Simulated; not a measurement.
**The hydrogen on a lattice site H_O in LiLaO2 (P2_1/c) at charge 0**

How does the lattice of LiLaO2 (P2_1/c) respond to H_O at charge 0, and which states lie at the filling edge? The model is a cell of 64 host atoms with 1 O taken out and 1 H put in.

Program: an electronic-structure code. Level of theory: plane-wave PAW DFT, PBEsol; relaxation and single points of a defect supercell. Results are calculated unless marked as measured.

## 1. The starting structure

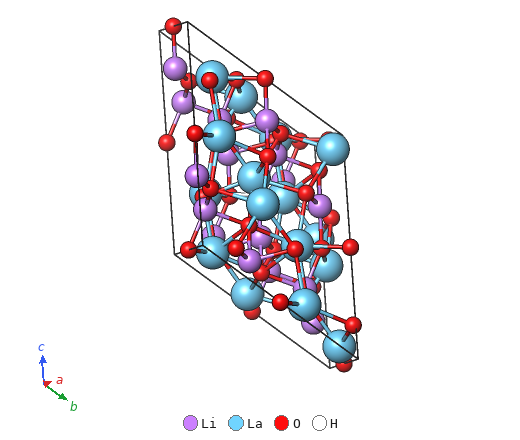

The starting structure, seen slightly off an axis (lithium purple, lanthanum blue, oxygen red, hydrogen white). Bonds to atoms that aren't drawn are left out. H lies hidden behind other atoms in this view. Some periodic images of atoms are drawn too.

The cell holds 64 atoms: 16 Li, 16 La, 31 O and 1 H. Cell: a = 10.981 Å, b = 9.563 Å, c = 10.981 Å, α = 111.2°, β = 111.8°, γ = 111.1°. It derives from LiLaO2 (space group P2_1/c). Nearest the centre at fractional (0.417, 0.315, 0.529): H57 at 0.00 Å, Li1 at 1.91 Å, Li7 at 1.99 Å, La23 at 2.41 Å, La25 at 2.45 Å, La17 at 2.50 Å, Li12 at 2.87 Å, O40 at 3.02 Å.

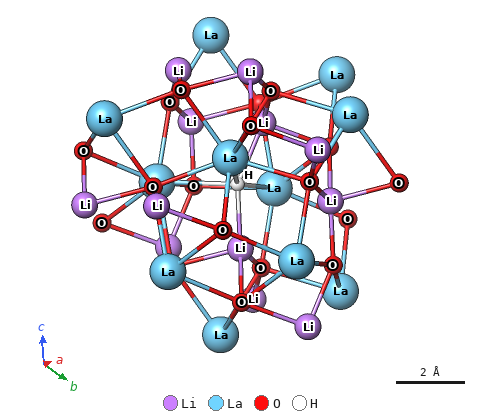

The atoms within 5 Å of the centre.

Screening for the image-charge correction: ε∞ = (4.50, 4.58, 4.51), ε0 = principal values (19.87, 20.07, 24.42), from a response run on this crystal (DFPT, PBEsol) at that run's own cell.

The cell's shortest repeat is 9.6 Å.

Spin is on, and the cell's moment is fixed at 1 μB.

## 2. Relaxation, PBEsol

Each atom starts 0.05 Å or so off its site in a random direction. Forces are taken at one point at (¼, ¼, ¼). The electron count is odd, so at least one spin is unpaired; this run locks the moment at 1 μB.

Contents of q0_M1.relax/input.yaml:

```yaml
crystal:
  lattice:
    - [-7.10172383, 6.15869257, 5.67639954]
    - [4.55785073, -6.15869257, 5.72242795]
    - [7.10172383, 6.15869257, -5.67639954]
  atoms:
    - { symbol: Li, position: [0.33570452, 0.3238903, 0.34722589] }
    - { symbol: Li, position: [0.33570452, 0.8238903, 0.84722589] }
    - { symbol: Li, position: [0.83570452, 0.3238903, 0.84722589] }
    - { symbol: Li, position: [0.83570452, 0.8238903, 0.34722589] }
    - { symbol: Li, position: [0.02333559, 0.4261097, 0.26181421] }
    - { symbol: Li, position: [0.02333559, 0.9261097, 0.76181421] }
    - { symbol: Li, position: [0.52333559, 0.4261097, 0.76181421] }
    - { symbol: Li, position: [0.52333559, 0.9261097, 0.26181421] }
    - { symbol: Li, position: [0.16429548, 0.1761097, 0.65277411] }
    - { symbol: Li, position: [0.16429548, 0.6761097, 0.15277411] }
    - { symbol: Li, position: [0.66429548, 0.1761097, 0.15277411] }
    - { symbol: Li, position: [0.66429548, 0.6761097, 0.65277411] }
    - { symbol: Li, position: [0.47666441, 0.0738903, 0.73818579] }
    - { symbol: Li, position: [0.47666441, 0.5738903, 0.23818579] }
    - { symbol: Li, position: [0.97666441, 0.0738903, 0.23818579] }
    - { symbol: Li, position: [0.97666441, 0.5738903, 0.73818579] }
    - { symbol: La, position: [0.31346854, 0.49787746, 0.61403179] }
    - { symbol: La, position: [0.31346854, 0.99787746, 0.11403179] }
    - { symbol: La, position: [0.81346854, 0.49787746, 0.11403179] }
    - { symbol: La, position: [0.81346854, 0.99787746, 0.61403179] }
    - { symbol: La, position: [0.11615433, 0.25212254, 0.06559107] }
    - { symbol: La, position: [0.11615433, 0.75212254, 0.56559107] }
    - { symbol: La, position: [0.61615433, 0.25212254, 0.56559107] }
    - { symbol: La, position: [0.61615433, 0.75212254, 0.06559107] }
    - { symbol: La, position: [0.18653146, 0.00212254, 0.38596821] }
    - { symbol: La, position: [0.18653146, 0.50212254, 0.88596821] }
    - { symbol: La, position: [0.68653146, 0.00212254, 0.88596821] }
    - { symbol: La, position: [0.68653146, 0.50212254, 0.38596821] }
    - { symbol: La, position: [0.38384567, 0.24787746, 0.93440893] }
    - { symbol: La, position: [0.38384567, 0.74787746, 0.43440893] }
    - { symbol: La, position: [0.88384567, 0.24787746, 0.43440893] }
    - { symbol: La, position: [0.88384567, 0.74787746, 0.93440893] }
    - { symbol: O, position: [0.12729314, 0.05250471, 0.16469353] }
    - { symbol: O, position: [0.12729314, 0.55250471, 0.66469353] }
    - { symbol: O, position: [0.62729314, 0.05250471, 0.66469353] }
    - { symbol: O, position: [0.62729314, 0.55250471, 0.16469353] }
    - { symbol: O, position: [0.11218881, 0.19749529, 0.82478842] }
    - { symbol: O, position: [0.11218881, 0.69749529, 0.32478842] }
    - { symbol: O, position: [0.61218881, 0.19749529, 0.32478842] }
    - { symbol: O, position: [0.61218881, 0.69749529, 0.82478842] }
    - { symbol: O, position: [0.37270686, 0.44749529, 0.83530647] }
    - { symbol: O, position: [0.37270686, 0.94749529, 0.33530647] }
    - { symbol: O, position: [0.87270686, 0.44749529, 0.33530647] }
    - { symbol: O, position: [0.87270686, 0.94749529, 0.83530647] }
    - { symbol: O, position: [0.38781119, 0.30250471, 0.17521158] }
    - { symbol: O, position: [0.38781119, 0.80250471, 0.67521158] }
    - { symbol: O, position: [0.88781119, 0.30250471, 0.67521158] }
    - { symbol: O, position: [0.88781119, 0.80250471, 0.17521158] }
    - { symbol: O, position: [0.08328271, 0.18499896, 0.47130777] }
    - { symbol: O, position: [0.08328271, 0.68499896, 0.97130777] }
    - { symbol: O, position: [0.58328271, 0.18499896, 0.97130777] }
    - { symbol: O, position: [0.58328271, 0.68499896, 0.47130777] }
    - { symbol: O, position: [0.28630881, 0.06500104, 0.64828375] }
    - { symbol: O, position: [0.28630881, 0.56500104, 0.14828375] }
    - { symbol: O, position: [0.78630881, 0.06500104, 0.14828375] }
    - { symbol: O, position: [0.78630881, 0.56500104, 0.64828375] }
    - { symbol: O, position: [0.41671729, 0.31500104, 0.52869223] }
    - { symbol: O, position: [0.41671729, 0.81500104, 0.02869223] }
    - { symbol: O, position: [0.91671729, 0.31500104, 0.02869223] }
    - { symbol: O, position: [0.91671729, 0.81500104, 0.52869223] }
    - { symbol: O, position: [0.21369119, 0.43499896, 0.35171625] }
    - { symbol: O, position: [0.21369119, 0.93499896, 0.85171625] }
    - { symbol: O, position: [0.71369119, 0.43499896, 0.85171625] }
    - { symbol: O, position: [0.71369119, 0.93499896, 0.35171625] }
  supercell: [1, 1, 1]
  defects: [{ substitution: { at: 56, symbol: H } }]
basis:
  ecutwfc: 420
  xc_grid: 2
hamiltonian:
  xc: pbesol
kpoints:
  mp_grid: { grid: [1, 1, 1], shift: [0.25, 0.25, 0.25] }
magnetization:
  spin_polarized: true
  initial_magnetization: 1
  spin_locking: { lock_magnetization: hard }
scf:
  occupations: { method: fixed }
  max_iter: 100
output:
  forces: true
  charged_corrections:
    epsilon: [4.5, 4.58, 4.51]
    static_epsilon: [[20.94, 0.0, 1.74], [0.0, 19.87, 0.0], [1.74, 0.0, 23.55]]
relax:
  f_tol: 0.02
  max_steps: 80
  random_displacement: { amplitude: 0.05, seed: 2127 }
checkpoint:
  write: "../q0_M1.relax.run"
  compress: false
  write_wavefunctions: true
  write_every: 100000
```

Run with:

```console
$ dft run input.yaml --threads 4 --pin off --max-ram 7536MiB --backend cpu --events-out ev --progress --plain --runs-dir out
```

Numbers of over 12 decimals in the logs are rounded to 6 here.

The log of the run:

```text
[... repeated set-up lines and file paths are left out, and long positions are rounded to six places ...]
Engine: dft, x86_64-unknown-linux-gnu
Pseudopotentials: kind: paw
Pseudopotential: Li, paw, valence charge 3, recommended cutoff 420 eV (normal), Li.paw
Pseudopotential: La, paw, valence charge 11, recommended cutoff 420 eV (normal), La.paw
Pseudopotential: O, paw, valence charge 6, recommended cutoff 420 eV (normal), O.paw
Pseudopotential: H, paw, valence charge 1, recommended cutoff 420 eV (normal), H.paw
Functional definition: PBEsol
  exchange = pbesol_x
  correlation = pbesol_c
Crystal: 64 atoms, lattice volume = 819.245 Å³
Basis set: ecut = 420 eV, 16015 PW (Γ), exchange–correlation on 150×128×150 points (8 copies of the dense FFT grid, shifted against one another)
Bands: 270, of which v1, the nominal top of the filled ones, is band 206 counted from 1 (205 counted from 0)
Symmetry: 1 space group operations
k-points: 1
Non-local potential: Li, projectors of the file, l = 0: 3, l = 1: 2, l = 2: 1
Non-local potential: La, projectors of the file, l = 0: 3, l = 1: 2, l = 2: 2, l = 3: 3
Non-local potential: O, projectors of the file, l = 0: 2, l = 1: 2, l = 2: 1
Non-local potential: H, projectors of the file, l = 0: 2, l = 1: 1
PAW form: soft (Blöchl's): semilocal exchange-correlation on the pseudo side does not see the compensation charge
PAW frozen core: La, regenerated for the run's functional, and the local potential with it (the file was generated under x = pbe(κ = 0.804, μ = 0.219515), c = pbe(β = 0.066725))
PAW frozen core: O, regenerated for the run's functional, and the local potential with it (the file was generated under x = pbe(κ = 0.804, μ = 0.219515), c = pbe(β = 0.066725))
PAW one-centre angular grid: Li, 110 points (default); XC on 64 Gauss nodes
PAW one-centre angular grid: La, 590 points (default); XC on 64 Gauss nodes
PAW one-centre angular grid: O, 110 points (default); XC on 64 Gauss nodes
PAW one-centre angular grid: H, 110 points (default); XC on 64 Gauss nodes
Initial density: superposition of atomic densities (chi_scale 0.1, normalization cell, long waves kept (reshape's long-wave potential 0.22 eV rms))
Starting moments: Σ|m| = 1 μB on 64 of 64 sites
Initial wavefunctions: pseudopotential atomic-orbital guess
Functional: x = pbesol(κ = 0.804, μ = 0.123457), c = pbesol(β = 0.046)
SCF iter   1: F=—  HF=-119335.978555 eV  |F-HF|=—  |Δ(HF+E_count)|=         —  Δρ=3.64e-2 (↑3.64e-2 ↓3.47e-2)  dr2=4.63e1  dr2_m=7.76e-2  M=1.000 μB ∫|m|=1.035 μB  β_m=0.30  ethr=3.10e-3  ⟨swp⟩=6.0  Hψ=1788  notcnv=0  defer=118
preconditioner: auto → Resta (q_TF=auto, 2.432 Å⁻¹)  ε∞=5.9  [insulator: Δε(μ)=0.255 eV  Ē_g=10.912 eV  n_scr=198 (ndim 8)  ℏωp=24.2 eV  f_vac=0.000  ε∞_Penn≈5.9]
spin=Collinear: Resta preconditioning applied to the charge; magnetization (m = ρ↑ − ρ↓) channel mixes plain (no charge-response kernel on spin).
SCF iter   2: F=—  HF=-119329.011282 eV  |F-HF|=—  |Δ(HF+E_count)|=    6.97e0  Δρ=1.51e-2 (↑1.50e-2 ↓1.51e-2)  dr2=1.04e1  dr2_m=1.99e-2  M=1.000 μB ∫|m|=1.023 μB  β_m=0.38  ethr=3.10e-3  ⟨swp⟩=4.5  Hψ=812  notcnv=0  defer=121
SCF iter   3: F=—  HF=-119328.048187 eV  |F-HF|=—  |Δ(HF+E_count)|=   9.63e-1  Δρ=8.99e-3 (↑8.76e-3 ↓8.99e-3)  dr2=3.92e0  dr2_m=6.71e-3  M=1.000 μB ∫|m|=1.025 μB  β_m=0.63  ethr=2.53e-3  ⟨swp⟩=4.5  Hψ=780  notcnv=0  defer=125
SCF iter   4: F=—  HF=-119327.663827 eV  |F-HF|=—  |Δ(HF+E_count)|=   3.84e-1  Δρ=2.33e-3 (↑2.33e-3 ↓2.24e-3)  dr2=1.72e-1  dr2_m=7.74e-4  M=1.000 μB ∫|m|=1.066 μB  β_m=0.72  ethr=9.53e-4  ⟨swp⟩=6.5  Hψ=1442  notcnv=0  defer=123
SCF iter   5: F=—  HF=-119327.687241 eV  |F-HF|=—  |Δ(HF+E_count)|=   2.34e-2  Δρ=1.55e-3 (↑1.55e-3 ↓1.55e-3)  dr2=7.57e-2  dr2_m=6.93e-5  M=1.000 μB ∫|m|=1.076 μB  β_m=0.68  ethr=4.19e-5  ⟨swp⟩=5.0  Hψ=872  notcnv=0  defer=125
SCF iter   6: F=—  HF=-119327.683596 eV  |F-HF|=—  |Δ(HF+E_count)|=   3.64e-3  Δρ=3.68e-4 (↑3.68e-4 ↓3.65e-4)  dr2=4.06e-3  dr2_m=2.73e-5  M=1.000 μB ∫|m|=1.081 μB  β_m=0.76  ethr=1.84e-5  ⟨swp⟩=5.0  Hψ=1008  notcnv=0  defer=125
SCF iter   7: F=—  HF=-119327.684418 eV  |F-HF|=—  |Δ(HF+E_count)|=   8.21e-4  Δρ=1.58e-4 (↑1.58e-4 ↓1.53e-4)  dr2=8.93e-4  dr2_m=1.79e-6  M=1.000 μB ∫|m|=1.082 μB  β_m=0.81  ethr=9.88e-7  ⟨swp⟩=3.5  Hψ=794  notcnv=0  defer=125
SCF iter   8: F=—  HF=-119327.684596 eV  |F-HF|=—  |Δ(HF+E_count)|=   1.78e-4  Δρ=6.97e-5 (↑6.95e-5 ↓6.97e-5)  dr2=1.58e-4  dr2_m=1.32e-7  M=1.000 μB ∫|m|=1.083 μB  β_m=0.81  ethr=2.17e-7  ⟨swp⟩=2.0  Hψ=781  notcnv=0  defer=125
SCF iter   9: F=—  HF=-119327.684598 eV  |F-HF|=—  |Δ(HF+E_count)|=   1.75e-6  Δρ=4.44e-5 (↑4.44e-5 ↓4.39e-5)  dr2=6.01e-5  dr2_m=4.68e-8  M=1.000 μB ∫|m|=1.083 μB  β_m=0.71  ethr=3.85e-8  ⟨swp⟩=2.5  Hψ=770  notcnv=0  defer=125
SCF iter  10: F=-119327.684590 eV  HF=-119327.684590 eV  |F-HF|=1.51e-7  |Δ(HF+E_count)|=   7.38e-6  Δρ=7.22e-6 (↑7.22e-6 ↓6.83e-6)  dr2=2.15e-6  dr2_m=8.90e-9  M=1.000 μB ∫|m|=1.082 μB  ethr=2.43e-9  ⟨swp⟩=2.5  Hψ=1620  notcnv=0
SCF 1 converged in 10 iterations: F = -119327.684590 eV  dr2 = 2.15e-6
  greatest PAW one-centre occupation: 1.000 electrons in one spin orbital (limit 2), on the Li atom at site 5 (counted from 0), in its partial waves of l = 0
relax step   1: F+E_penalty+E_count = -119327.68459043 eV  Δ(F+E_penalty+E_count) = +0.000e0 eV  max|allowed force component| = 1.207e0 eV/Å  Δτ_max = 0.0000 Å  (10 SCF iters, dr2 threshold 1.00e-5 eV, accepted)
[... the SCF cycles and remarks between the steps are left out from here to the last step ...]
relax step   2: F+E_penalty+E_count = -119327.75596996 eV  Δ(F+E_penalty+E_count) = -7.138e-2 eV  max|allowed force component| = 1.529e0 eV/Å  Δτ_max = 0.1951 Å  (7 SCF iters, dr2 threshold 9.10e-5 eV, accepted)
relax step   3: F+E_penalty+E_count = -119328.41588572 eV  Δ(F+E_penalty+E_count) = -6.599e-1 eV  max|allowed force component| = 3.230e-1 eV/Å  Δτ_max = 0.1613 Å  (6 SCF iters, dr2 threshold 1.00e-4 eV, accepted)
relax step   4: F+E_penalty+E_count = -119328.44849220 eV  Δ(F+E_penalty+E_count) = -3.261e-2 eV  max|allowed force component| = 2.744e-1 eV/Å  Δτ_max = 0.2000 Å  (7 SCF iters, dr2 threshold 6.52e-6 eV, accepted)
relax step   5: F+E_penalty+E_count = -119328.40325564 eV  Δ(F+E_penalty+E_count) = +4.524e-2 eV  max|allowed force component| = 4.805e-1 eV/Å  Δτ_max = 0.1381 Å  (8 SCF iters, dr2 threshold 4.71e-6 eV, rejected (line search))
relax step   6: F+E_penalty+E_count = -119328.54107994 eV  Δ(F+E_penalty+E_count) = -9.259e-2 eV  max|allowed force component| = 6.127e-2 eV/Å  Δτ_max = 0.0674 Å  (9 SCF iters, accepted)
relax step   7: F+E_penalty+E_count = -119328.54484209 eV  Δ(F+E_penalty+E_count) = -3.762e-3 eV  max|allowed force component| = 6.883e-2 eV/Å  Δτ_max = 0.0267 Å  (7 SCF iters, accepted)
relax step   8: F+E_penalty+E_count = -119328.54654134 eV  Δ(F+E_penalty+E_count) = -1.699e-3 eV  max|allowed force component| = 3.301e-2 eV/Å  Δτ_max = 0.0604 Å  (8 SCF iters, accepted)
relax step   9: F+E_penalty+E_count = -119328.53861423 eV  Δ(F+E_penalty+E_count) = +7.927e-3 eV  max|allowed force component| = 1.337e-1 eV/Å  Δτ_max = 0.0501 Å  (9 SCF iters, rejected (line search))
relax step  10: F+E_penalty+E_count = -119328.54838128 eV  Δ(F+E_penalty+E_count) = -1.840e-3 eV  max|allowed force component| = 2.757e-2 eV/Å  Δτ_max = 0.0250 Å  (8 SCF iters, accepted)
SCF iter   1: F=—  HF=-119328.549264 eV  |F-HF|=—  |Δ(HF+E_count)|=         —  Δρ=2.13e-4 (↑2.03e-4 ↓2.13e-4)  dr2=1.41e-3  dr2_m=6.71e-6  M=1.000 μB ∫|m|=1.074 μB  β_m=0.30  ethr=4.87e-6  ⟨swp⟩=5.0  Hψ=1054  notcnv=0  defer=125
SCF iter   2: F=—  HF=-119328.549155 eV  |F-HF|=—  |Δ(HF+E_count)|=   1.09e-4  Δρ=1.45e-4 (↑1.37e-4 ↓1.45e-4)  dr2=6.49e-4  dr2_m=3.36e-6  M=1.000 μB ∫|m|=1.074 μB  β_m=0.57  ethr=3.42e-7  ⟨swp⟩=1.5  Hψ=557  notcnv=0  defer=124
SCF iter   3: F=—  HF=-119328.549056 eV  |F-HF|=—  |Δ(HF+E_count)|=   9.90e-5  Δρ=5.00e-5 (↑4.80e-5 ↓5.00e-5)  dr2=9.38e-5  dr2_m=1.51e-7  M=1.000 μB ∫|m|=1.074 μB  β_m=0.55  ethr=1.58e-7  ⟨swp⟩=2.0  Hψ=837  notcnv=0  defer=113
SCF iter   4: F=—  HF=-119328.549080 eV  |F-HF|=—  |Δ(HF+E_count)|=   2.34e-5  Δρ=1.27e-5 (↑1.27e-5 ↓1.27e-5)  dr2=6.50e-6  dr2_m=2.76e-8  M=1.000 μB ∫|m|=1.074 μB  β_m=0.76  ethr=2.28e-8  ⟨swp⟩=2.0  Hψ=838  notcnv=0  defer=113
SCF iter   5: F=—  HF=-119328.549080 eV  |F-HF|=—  |Δ(HF+E_count)|=   1.43e-7  Δρ=4.39e-6 (↑4.29e-6 ↓4.39e-6)  dr2=5.46e-7  dr2_m=2.41e-9  M=1.000 μB ∫|m|=1.073 μB  β_m=0.80  ethr=1.58e-9  ⟨swp⟩=2.5  Hψ=839  notcnv=0  defer=113
SCF iter   6: F=—  HF=-119328.549080 eV  |F-HF|=—  |Δ(HF+E_count)|=   1.27e-7  Δρ=3.14e-6 (↑3.14e-6 ↓3.12e-6)  dr2=2.85e-7  dr2_m=3.45e-10  M=1.000 μB ∫|m|=1.073 μB  β_m=0.68  ethr=2.43e-11  ⟨swp⟩=4.5  Hψ=1782  notcnv=0
SCF iter   7: F=-119328.549080 eV  HF=-119328.549080 eV  |F-HF|=4.66e-10  |Δ(HF+E_count)|=   3.26e-8  Δρ=6.65e-7 (↑6.41e-7 ↓6.65e-7)  dr2=1.26e-8  dr2_m=7.79e-11  M=1.000 μB ∫|m|=1.073 μB  ethr=2.43e-11  ⟨swp⟩=2.0  Hψ=1610  notcnv=0
SCF 11 converged in 7 iterations: F = -119328.549080 eV  dr2 = 1.26e-8
relax step  11: F+E_penalty+E_count = -119328.54907985 eV  Δ(F+E_penalty+E_count) = -6.986e-4 eV  max|allowed force component| = 1.146e-2 eV/Å  Δτ_max = 0.0184 Å  (7 SCF iters, accepted)
NSCF: frozen V_eff on 1 k-points
the band table was solved once a step of the walk had ended and its energy, with any forces and stress, was formed, with the checks that follow a solve (2788 applications of the Hamiltonian). They found nothing against the state; [...]
SCF converged after 7 iterations
Stability checked in part: among states of this total moment the steps that led to this state did not find it unstable. No probe was made; neither looks for a lower state of another moment (fixed_total_moment; see scf.lower_state_search)
Magnetization: 1.0000 μB (206.0000 up, 205.0000 down)
Absolute magnetization: 1.0792 μB (∫|ρ↑−ρ↓|, with the PAW one-centre terms)
Spin contamination: 0.0024 ħ² per cell (⟨S²⟩ above its minimum at these occupations)
Per-site moments (μB) at R_I (Å): [(0.021551, 0.815700), (5.08720648511234e-5, 0.786143), (0.000804671, 0.786098), [... 61 left out ...]
Free energy (F): -119328.549080 eV
Harris-Foulkes:  -119328.549080 eV  (|F-HF|=4.66e-10)
Internal energy: -119328.549080 eV  (E = F + TS)
E sigma→0 (E₀):  -119328.549080 eV
Fermi energy:    11.734923 (↑ 11.734923, ↓ 8.475366) eV
--- Per-component energies (eV) ---
  E_band       = -1299.826187
  E_kinetic    = 8911.169874
  E_local      = -16097.690330  (includes V_loc(G=0)·N_el)
  E_nonlocal   = 2538.739467
  E_hartree    = 5618.925596
  E_xc         = -4695.643192
  E_vxc        = -5545.241252  (∫ρ·V_xc dr)
  E_paw        = -90304.430443  (= ΣΔE_a)
  E_vpaw       = -2344.728684  (= ΣTr[D̂ρ^β])
  E_aug_tail   = 0.073840  (compensation charges beyond the density's cutoff)
  E_ewald      = -25303.499969
  E_core_change = 3.806076  (= ΣΔE_core)
  E_smearing   = -0.000000  (= −TS)
  E_closure    = -0.000000  (closes the sum)
  Σ components = -119328.549080   (vs F -119328.549080, Δ=0.00e0)
--- Forces (eV/Å), atoms counted from 1 ---
  atom   1  Li     0.00752964    -0.00656237     0.00499238
  atom   2  Li    -0.00216520    -0.00093284     0.00034703
  [... 4 atoms left out ...]
  atom   7  Li    -0.00493822     0.00161686     0.00234000
  [... 4 atoms left out ...]
  atom  12  Li     0.00168616     0.00081868    -0.00059862
  [... 4 atoms left out ...]
  atom  17  La    -0.00447011     0.00252138     0.00719701
  [... 5 atoms left out ...]
  atom  23  La     0.00527910    -0.00727163    -0.00304595
  [... 1 atom left out ...]
  atom  25  La    -0.00260090     0.00006211    -0.00248865
  [... 14 atoms left out ...]
  atom  40  O      0.00350868     0.00321480    -0.00328586
  [... 1 atom left out ...]
  atom  42  O      0.00090961    -0.00292988    -0.00303762
  [... 6 atoms left out ...]
  atom  49  O     -0.00223357     0.00019504     0.00184733
  [... 7 atoms left out ...]
  atom  57  H     -0.00183476     0.00036812    -0.00048821
  [... 7 atoms left out ...]
  max |Σ_I F_I| component: 1.06e-5 eV/Å
--- Band table (eV) ---
  k-point 0 ↑: bands = ["-34.2156", "-34.0846", "-34.0479", "-34.0404", [... 262 left out ...] "13.9720", "13.9784", "13.9836", "13.9948"]
  k-point 0 ↓: bands = ["-34.1742", "-34.0699", "-34.0475", "-34.0395", [... 262 left out ...] "13.9843", "13.9878", "13.9962", "14.0049"]
--- Relaxed structure (11 steps of the walk, 9 accepted, 0 SCFs on fresh bases) ---
  F+E_penalty+E_count = -119328.54907985 eV   max|allowed force component| = 1.146e-2 eV/Å
  atoms:
    - { symbol: Li, position: [0.343515, 0.335726, 0.341670] }
    - { symbol: Li, position: [0.337235, 0.830756, 0.851635] }
    [... 4 atoms left out ...]
    - { symbol: Li, position: [0.524094, 0.428956, 0.774088] }
    [... 4 atoms left out ...]
    - { symbol: Li, position: [0.669175, 0.682412, 0.653939] }
    [... 4 atoms left out ...]
    - { symbol: La, position: [0.312627, 0.506029, 0.618252] }
    [... 5 atoms left out ...]
    - { symbol: La, position: [0.620522, 0.254335, 0.565923] }
    [... 1 atom left out ...]
    - { symbol: La, position: [0.181552, -0.004972, 0.381516] }
    [... 14 atoms left out ...]
    - { symbol: O, position: [0.607694, 0.690935, 0.818457] }
    [... 1 atom left out ...]
    - { symbol: O, position: [0.373652, 0.949877, 0.337972] }
    [... 6 atoms left out ...]
    - { symbol: O, position: [0.090170, 0.190091, 0.471037] }
    [... 7 atoms left out ...]
    - { symbol: H, position: [0.416688, 0.317248, 0.546189] }
    [... 7 atoms left out ...]
```

Elapsed: 3.1 min, on 4 threads of Intel Xeon Platinum 8259CL at 2.50GHz (Skylake/Cascade Lake), shared host; peak memory 2.7 GiB.

[end of part 1 of 2]

[Logs are printed without paths, hosts, clocks, repeated set-up lines and the standing remarks that a program may print on its own settings, such as how far it seeks lower states.]

[Hosts, paths, dates, database ids (printed as entryN), source tags and the programs' standing remarks are cut or masked in the printed files.]

[A defect's name tells the site on which it was built; relaxed atoms can leave that site.]

[For some hosts the program warned that the k-mesh of the response run may be too coarse for force constants and the static dielectric constant; such warnings are not shown here.]
